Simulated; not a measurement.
**GaBSiNH$_{7}$O: molecular dynamics (part 1 of 3)**

GaBSiNH$_{7}$O, SMILES B[NH][GaH][O][SiH3], computed with UKS r2SCAN-d3bj/def2-SVP.

The geometry comes from this level: PBE0-D4/def2-TZVP. Figures and captions count atoms from 1; the log counts them from 0 in places.

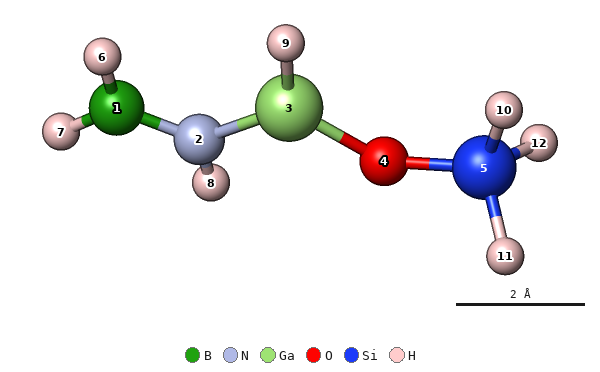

Figure 1. The structure as given in the input (ball-and-stick view, seen at a tilt; atoms are numbered from 1 in the order of the input). Sticks mark near contacts.

The input:
```yaml
crystal:
  periodic: [false, false, false]
  atoms:
    - {symbol: B, position_ang: [-1.398414, 0.642242, 2.653892]}
    - {symbol: N, position_ang: [-1.215254, 0.464268, 1.279943]}
    - {symbol: Ga, position_ang: [0.368651, -0.059466, 0.506003]}
    - {symbol: O, position_ang: [0.218184, -0.177615, -1.264062]}
    - {symbol: Si, position_ang: [1.108149, -0.552052, -2.576702]}
    - {symbol: H, position_ang: [-0.469578, 0.443588, 3.389883]}
    - {symbol: H, position_ang: [-2.462152, 0.986496, 3.087240]}
    - {symbol: H, position_ang: [-1.998576, 0.632211, 0.664130]}
    - {symbol: H, position_ang: [1.686383, -0.368685, 1.250736]}
    - {symbol: H, position_ang: [2.506913, -0.907957, -2.199324]}
    - {symbol: H, position_ang: [0.503117, -1.711268, -3.285557]}
    - {symbol: H, position_ang: [1.152598, 0.608238, -3.506172]}
basis:
  gaussian: {orbitals: def2-SVP}
magnetization: {spin_polarized: true, initial_magnetization: 0}
hamiltonian: {xc: {name: r2SCAN}, dispersion: d3bj}
md: {timestep: 0.5 fs, n_steps: 50, ensemble: nvt_langevin, temperature: 500, initial_velocities: maxwell_boltzmann, friction: 0.01, seed: 106}
```

Hardware: 4 threads of Arm Neoverse V1, 23 GiB of memory available, shared host.

Run as:
```bash
dft run in.yaml --threads 4 --pin off --events-out ev --progress --plain --max-ram 10444MiB
```

Log:
```
Warning: the engine holds no damping parameters fitted to this dispersion correction and functional, so the run takes those fitted to r2scan beside the three-body term, which d3bj leaves out (hamiltonian.dispersion, under Limitations)
Functional definition: r2SCAN
  name "r2SCAN"
  cite "Furness, Kaplan, Ning, Perdew & Sun, J. Phys. Chem. Lett. 11, 8208 (2020) doi:10.1021/acs.jpclett.0c02405"
  cite "Furness, Kaplan, Ning, Perdew & Sun, J. Phys. Chem. Lett. 11, 9248 (2020) doi:10.1021/acs.jpclett.0c03077"
  parent r2scan
  parameter k0 = 0.174
  parameter k1 = 0.065
  parameter a1 = 4.9479
  exchange = r2scan_x(k0 = k0, k1 = k1, a1 = a1)
  correlation = r2scan_c
1426 factors; their error is unknown
mean field evaluation 1: about -64558.0694 eV, gradient 5.6e1 eV
mean field evaluation 2: about -64506.6444 eV, gradient 1.2e2 eV
mean field evaluation 4: about -64569.5457 eV, gradient 1.2e1 eV
mean field evaluation 8: about -64570.0687 eV, gradient 2.4e-1 eV
mean field evaluation 16: about -64569.9938 eV, gradient 5.0e-5 eV
mean field -64569.99378833 eV, -2372.9035046073 hartree, gradient 5.0e-5 eV, S^2 0.000000; 0 other end points of the search recorded, 0 dependent functions left out
the calculation of the forces begins
reference -64569.99380498 eV, -2372.9035052193 hartree; 36, 36 occupied and 91, 91 virtual orbitals, 1426 factors
md step     0: t =     0.00 fs  T =   458.3 K  F+E_penalty+E_count = -64570.05866722 eV  E_kin = 0.710930 eV  (32 SCF iters)
these checks for a lower state are left out or cut short: starts, cluster_reference, orbital_swaps, neighbouring_geometries, increment
1426 factors; their error is unknown
mean field -64569.98735271 eV, -2372.9032681027 hartree, gradient 1.4e-5 eV, S^2 0.000000; 0 other end points of the search recorded, 0 dependent functions left out
the calculation of the forces begins
reference -64569.98736937 eV, -2372.9032687148 hartree; 36, 36 occupied and 91, 91 virtual orbitals, 1426 factors
md step     1: t =     0.50 fs  T =   452.9 K  F+E_penalty+E_count = -64570.05228884 eV  E_kin = 0.702473 eV  (35 SCF iters)
[... from here on the SCF iterations and repeated set-up lines of each step are left out, up to the last step ...]
md step     2: t =     1.00 fs  T =   396.7 K  F+E_penalty+E_count = -64570.02942771 eV  E_kin = 0.615273 eV  (34 SCF iters)
md step     3: t =     1.50 fs  T =   387.5 K  F+E_penalty+E_count = -64569.99375537 eV  E_kin = 0.601112 eV  (35 SCF iters)
md step     4: t =     2.00 fs  T =   359.4 K  F+E_penalty+E_count = -64569.95017866 eV  E_kin = 0.557429 eV  (35 SCF iters)
md step     5: t =     2.50 fs  T =   321.8 K  F+E_penalty+E_count = -64569.90602817 eV  E_kin = 0.499152 eV  (35 SCF iters)
md step     6: t =     3.00 fs  T =   284.4 K  F+E_penalty+E_count = -64569.86797941 eV  E_kin = 0.441098 eV  (35 SCF iters)
md step     7: t =     3.50 fs  T =   264.4 K  F+E_penalty+E_count = -64569.84040435 eV  E_kin = 0.410106 eV  (35 SCF iters)
md step     8: t =     4.00 fs  T =   272.1 K  F+E_penalty+E_count = -64569.82322433 eV  E_kin = 0.422080 eV  (35 SCF iters)
md step     9: t =     4.50 fs  T =   279.4 K  F+E_penalty+E_count = -64569.81572884 eV  E_kin = 0.433454 eV  (35 SCF iters)
md step    10: t =     5.00 fs  T =   254.0 K  F+E_penalty+E_count = -64569.81522551 eV  E_kin = 0.394002 eV  (35 SCF iters)
md step    11: t =     5.50 fs  T =   247.5 K  F+E_penalty+E_count = -64569.81734375 eV  E_kin = 0.383857 eV  (35 SCF iters)
md step    12: t =     6.00 fs  T =   234.6 K  F+E_penalty+E_count = -64569.82017021 eV  E_kin = 0.363966 eV  (35 SCF iters)
md step    13: t =     6.50 fs  T =   240.1 K  F+E_penalty+E_count = -64569.82168950 eV  E_kin = 0.372370 eV  (35 SCF iters)
md step    14: t =     7.00 fs  T =   232.1 K  F+E_penalty+E_count = -64569.81799719 eV  E_kin = 0.359980 eV  (35 SCF iters)
md step    15: t =     7.50 fs  T =   218.6 K  F+E_penalty+E_count = -64569.80814117 eV  E_kin = 0.339139 eV  (35 SCF iters)
md step    16: t =     8.00 fs  T =   222.4 K  F+E_penalty+E_count = -64569.79538172 eV  E_kin = 0.345018 eV  (35 SCF iters)
md step    17: t =     8.50 fs  T =   199.8 K  F+E_penalty+E_count = -64569.78419171 eV  E_kin = 0.309981 eV  (35 SCF iters)
md step    18: t =     9.00 fs  T =   199.0 K  F+E_penalty+E_count = -64569.77752493 eV  E_kin = 0.308611 eV  (33 SCF iters)
md step    19: t =     9.50 fs  T =   200.3 K  F+E_penalty+E_count = -64569.77393743 eV  E_kin = 0.310710 eV  (36 SCF iters)
md step    20: t =    10.00 fs  T =   203.6 K  F+E_penalty+E_count = -64569.77281643 eV  E_kin = 0.315763 eV  (36 SCF iters)
md step    21: t =    10.50 fs  T =   188.9 K  F+E_penalty+E_count = -64569.77128975 eV  E_kin = 0.292970 eV  (36 SCF iters)
md step    22: t =    11.00 fs  T =   185.0 K  F+E_penalty+E_count = -64569.76914069 eV  E_kin = 0.286964 eV  (36 SCF iters)
md step    23: t =    11.50 fs  T =   195.8 K  F+E_penalty+E_count = -64569.76985770 eV  E_kin = 0.303780 eV  (36 SCF iters)
md step    24: t =    12.00 fs  T =   221.1 K  F+E_penalty+E_count = -64569.77331369 eV  E_kin = 0.343027 eV  (36 SCF iters)
md step    25: t =    12.50 fs  T =   230.2 K  F+E_penalty+E_count = -64569.77704529 eV  E_kin = 0.357073 eV  (36 SCF iters)
md step    26: t =    13.00 fs  T =   260.3 K  F+E_penalty+E_count = -64569.78421764 eV  E_kin = 0.403698 eV  (35 SCF iters)
md step    27: t =    13.50 fs  T =   250.7 K  F+E_penalty+E_count = -64569.79767724 eV  E_kin = 0.388887 eV  (35 SCF iters)
md step    28: t =    14.00 fs  T =   263.2 K  F+E_penalty+E_count = -64569.81743403 eV  E_kin = 0.408199 eV  (35 SCF iters)
md step    29: t =    14.50 fs  T =   276.0 K  F+E_penalty+E_count = -64569.83954703 eV  E_kin = 0.428120 eV  (35 SCF iters)
md step    30: t =    15.00 fs  T =   288.8 K  F+E_penalty+E_count = -64569.85639172 eV  E_kin = 0.447938 eV  (35 SCF iters)
md step    31: t =    15.50 fs  T =   298.1 K  F+E_penalty+E_count = -64569.86250152 eV  E_kin = 0.462331 eV  (34 SCF iters)
md step    32: t =    16.00 fs  T =   271.8 K  F+E_penalty+E_count = -64569.85392475 eV  E_kin = 0.421557 eV  (34 SCF iters)
md step    33: t =    16.50 fs  T =   255.6 K  F+E_penalty+E_count = -64569.82977920 eV  E_kin = 0.396392 eV  (34 SCF iters)
md step    34: t =    17.00 fs  T =   232.8 K  F+E_penalty+E_count = -64569.79411615 eV  E_kin = 0.361172 eV  (34 SCF iters)
md step    35: t =    17.50 fs  T =   206.6 K  F+E_penalty+E_count = -64569.75411609 eV  E_kin = 0.320426 eV  (34 SCF iters)
md step    36: t =    18.00 fs  T =   199.3 K  F+E_penalty+E_count = -64569.72050250 eV  E_kin = 0.309153 eV  (35 SCF iters)
md step    37: t =    18.50 fs  T =   166.8 K  F+E_penalty+E_count = -64569.70005796 eV  E_kin = 0.258763 eV  (33 SCF iters)
md step    38: t =    19.00 fs  T =   172.1 K  F+E_penalty+E_count = -64569.69358190 eV  E_kin = 0.266903 eV  (36 SCF iters)
md step    39: t =    19.50 fs  T =   173.3 K  F+E_penalty+E_count = -64569.69868283 eV  E_kin = 0.268814 eV  (34 SCF iters)
md step    40: t =    20.00 fs  T =   178.4 K  F+E_penalty+E_count = -64569.70869681 eV  E_kin = 0.276712 eV  (35 SCF iters)
md step    41: t =    20.50 fs  T =   192.1 K  F+E_penalty+E_count = -64569.71997598 eV  E_kin = 0.297944 eV  (34 SCF iters)
md step    42: t =    21.00 fs  T =   192.7 K  F+E_penalty+E_count = -64569.73130318 eV  E_kin = 0.298905 eV  (36 SCF iters)
md step    43: t =    21.50 fs  T =   191.6 K  F+E_penalty+E_count = -64569.74363806 eV  E_kin = 0.297135 eV  (36 SCF iters)
md step    44: t =    22.00 fs  T =   195.1 K  F+E_penalty+E_count = -64569.75730723 eV  E_kin = 0.302693 eV  (36 SCF iters)
md step    45: t =    22.50 fs  T =   195.8 K  F+E_penalty+E_count = -64569.77113649 eV  E_kin = 0.303700 eV  (36 SCF iters)
md step    46: t =    23.00 fs  T =   216.2 K  F+E_penalty+E_count = -64569.78438581 eV  E_kin = 0.335302 eV  (36 SCF iters)
md step    47: t =    23.50 fs  T =   236.8 K  F+E_penalty+E_count = -64569.79641363 eV  E_kin = 0.367312 eV  (36 SCF iters)
md step    48: t =    24.00 fs  T =   276.6 K  F+E_penalty+E_count = -64569.80631200 eV  E_kin = 0.429080 eV  (35 SCF iters)
md step    49: t =    24.50 fs  T =   300.7 K  F+E_penalty+E_count = -64569.81368653 eV  E_kin = 0.466469 eV  (35 SCF iters)
these checks for a lower state are left out or cut short: starts, cluster_reference, orbital_swaps, neighbouring_geometries, increment
1426 factors; their error is unknown
mean field -64569.74938987 eV, -2372.8945231295 hartree, gradient 1.9e-5 eV, S^2 0.000000; 0 other end points of the search recorded, 0 dependent functions left out
the calculation of the forces begins
reference -64569.74940636 eV, -2372.8945237356 hartree; 36, 36 occupied and 91, 91 virtual orbitals, 1426 factors
1426 factors; their error is unknown
mean field evaluation 416: about -64569.8254 eV, gradient 5.5e-2 eV
mean field -64569.74938987 eV, -2372.8945231295 hartree, gradient 1.9e-5 eV, S^2 0.000000; 1 other end points of the search recorded, 0 dependent functions left out
the calculation of the forces begins
reference -64569.74940636 eV, -2372.8945237356 hartree; 36, 36 occupied and 91, 91 virtual orbitals, 1426 factors
md step    50: t =    25.00 fs  T =   317.7 K  F+E_penalty+E_count = -64569.81503142 eV  E_kin = 0.492798 eV  (33 SCF iters)
```

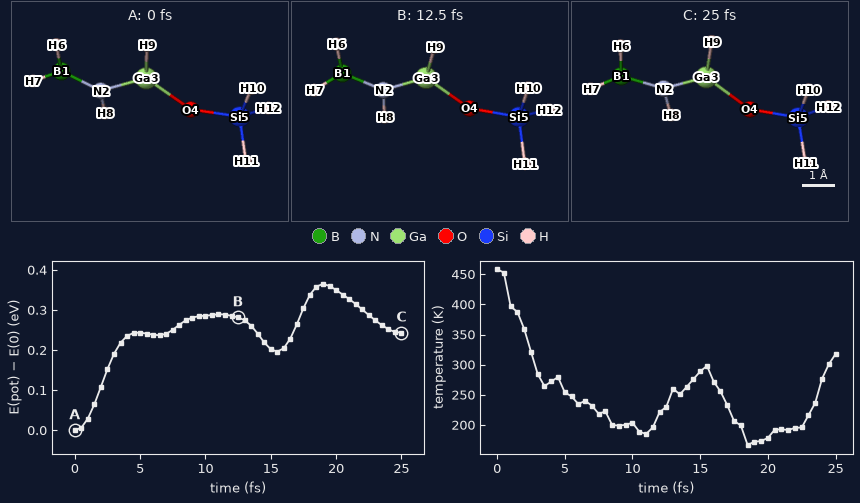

Figure 2. Frames of the molecular dynamics (ball-and-stick, seen at a tilt) above the curves, on which the letters mark them. The trajectory kept here has 51 frames over 25 fs. The temperature starts at 458 K, ranges from 167 to 458 K and averages 232 K over the second half. The potential energy ends 0.244 eV above its first value. After an unweighted best fit of the last frame on the first, the root-mean-square displacement is 0.15 Å, and H7 has moved furthest (0.27 Å).

```
Total energy: -64569.81504791 eV, -2372.8969360182 hartree
Atom 0 at    -1.456560     0.459417     2.608136 Å, force     2.154930     0.517900    -0.947990 eV/Å
Atom 1 at    -1.172138     0.478342     1.214472 Å, force    -1.599400    -0.621320     0.059924 eV/Å
Atom 2 at     0.415596    -0.035772     0.500031 Å, force     0.958315     0.435351     0.044902 eV/Å
Atom 3 at     0.164299    -0.228370    -1.252502 Å, force    -0.603547     0.013822     0.485437 eV/Å
Atom 4 at     1.031225    -0.609954    -2.574982 Å, force     1.021766    -0.561899    -0.847089 eV/Å
Atom 5 at    -0.405675     0.535131     3.225492 Å, force    -0.281879    -0.191673     0.444285 eV/Å
Atom 6 at    -2.491126     0.487471     3.141335 Å, force    -1.109543    -0.075527     0.206407 eV/Å
Atom 7 at    -1.935230     0.369981     0.521088 Å, force     0.272554     0.260252     0.512655 eV/Å
Atom 8 at     1.861485    -0.065205     1.102235 Å, force    -0.413220    -0.135974    -0.057711 eV/Å
Atom 9 at     2.479661    -0.899639    -2.166967 Å, force    -0.432759     0.119083    -0.221914 eV/Å
Atom 10 at     0.514290    -1.873963    -3.254449 Å, force     0.070115     0.485705     0.205083 eV/Å
Atom 11 at     1.028831     0.540620    -3.549902 Å, force    -0.037330    -0.245720     0.116011 eV/Å
Dipole moment:    -0.016181    -0.093383    -0.002113 e Å
```

Trajectory as extended XYZ (Å, eV, eV/Å), 38 of the 51 frames kept, from step=0 to step=50:
```
12
Properties=species:S:1:pos:R:3:forces:R:3 step=0 time_fs=0.0 energy=-64570.05867 temperature=458.3
B    -1.3984    0.6422    2.6539    0.0161   0.0006   0.0528
N    -1.2153    0.4643    1.2799    0.2777  -0.0885  -0.0962
Ga    0.3687   -0.0595    0.5060    0.0730  -0.0098   0.1240
O     0.2182   -0.1776   -1.2641   -0.4854   0.2027   0.7008
Si    1.1081   -0.5521   -2.5767    0.3718  -0.1634  -0.6236
H    -0.4696    0.4436    3.3899    0.2154  -0.0455   0.1778
H    -2.4622    0.9865    3.0872   -0.2535   0.0811   0.0966
H    -1.9986    0.6322    0.6641   -0.2904   0.0618  -0.2348
H     1.6864   -0.3687    1.2507   -0.0479   0.0109  -0.0323
H     2.5069   -0.9080   -2.1993    0.1379  -0.0372   0.0151
H     0.5031   -1.7113   -3.2856   -0.0328  -0.0968  -0.0815
H     1.1526    0.6082   -3.5062    0.0180   0.0840  -0.0988
12
Properties=species:S:1:pos:R:3:forces:R:3 step=1 time_fs=0.5 energy=-64570.05229 temperature=452.9
B    -1.3972    0.6377    2.6555    0.0099  -0.0257  -0.2308
N    -1.2136    0.4641    1.2732    0.0644  -0.0196   0.1654
Ga    0.3698   -0.0583    0.5066   -0.0691   0.0250  -0.0413
O     0.2175   -0.1778   -1.2629   -0.5106   0.2190   0.6869
Si    1.1063   -0.5529   -2.5753    0.1308   0.1706  -0.7403
H    -0.4690    0.4486    3.3980    0.1796  -0.0372   0.1219
H    -2.4705    0.9690    3.0761   -0.2317   0.0791   0.1319
H    -2.0094    0.6244    0.6636   -0.0937   0.0236  -0.1239
H     1.6835   -0.3668    1.2288    0.1333  -0.0281   0.0970
H     2.4870   -0.9036   -2.1935    0.4451  -0.1045   0.0660
H     0.5010   -1.7069   -3.2750   -0.0854  -0.2188  -0.1691
H     1.1450    0.6139   -3.5168    0.0275  -0.0833   0.0363
12
Properties=species:S:1:pos:R:3:forces:R:3 step=3 time_fs=1.5 energy=-64569.99376 temperature=387.5
B    -1.3947    0.6285    2.6598   -0.0832  -0.0777  -0.7439
N    -1.2112    0.4628    1.2600   -0.3091   0.1099   0.7292
Ga    0.3716   -0.0559    0.5075   -0.3171   0.0794  -0.3081
O     0.2163   -0.1786   -1.2598   -0.5551   0.2506   0.6182
Si    1.1030   -0.5545   -2.5726   -0.2985   0.7858  -0.9104
H    -0.4684    0.4530    3.4145    0.1086  -0.0139   0.0115
H    -2.4891    0.9334    3.0597   -0.0982   0.0590   0.1579
H    -2.0291    0.6102    0.6635    0.2407  -0.0330   0.0420
H     1.6800   -0.3667    1.1877    0.4580  -0.0953   0.3214
H     2.4523   -0.8977   -2.1810    1.0101  -0.2275   0.1659
H     0.4970   -1.6971   -3.2549   -0.2029  -0.4790  -0.3510
H     1.1335    0.6237   -3.5359    0.0467  -0.3584   0.2673
12
Properties=species:S:1:pos:R:3:forces:R:3 step=4 time_fs=2.0 energy=-64569.95018 temperature=359.4
B    -1.3935    0.6236    2.6618   -0.1188  -0.1058  -0.9677
N    -1.2104    0.4621    1.2535   -0.4542   0.1614   1.0090
Ga    0.3725   -0.0547    0.5078   -0.4055   0.0997  -0.4006
O     0.2155   -0.1792   -1.2579   -0.5672   0.2596   0.5516
Si    1.1013   -0.5556   -2.5714   -0.4935   1.0478  -0.9654
H    -0.4671    0.4549    3.4221    0.0652  -0.0014  -0.0478
H    -2.4976    0.9141    3.0528   -0.0352   0.0534   0.1710
H    -2.0380    0.6030    0.6636    0.3700  -0.0520   0.0955
H     1.6803   -0.3666    1.1699    0.5814  -0.1201   0.4061
H     2.4374   -0.8951   -2.1744    1.2611  -0.2825   0.2134
H     0.4958   -1.6937   -3.2464   -0.2568  -0.5933  -0.4287
H     1.1292    0.6268   -3.5450    0.0533  -0.4667   0.3634
```

The run behind this (12 atoms in its input) took 4.7 min of wall time on 4 threads of Arm Neoverse V1. The machine was shared with other jobs. The program was a development build.
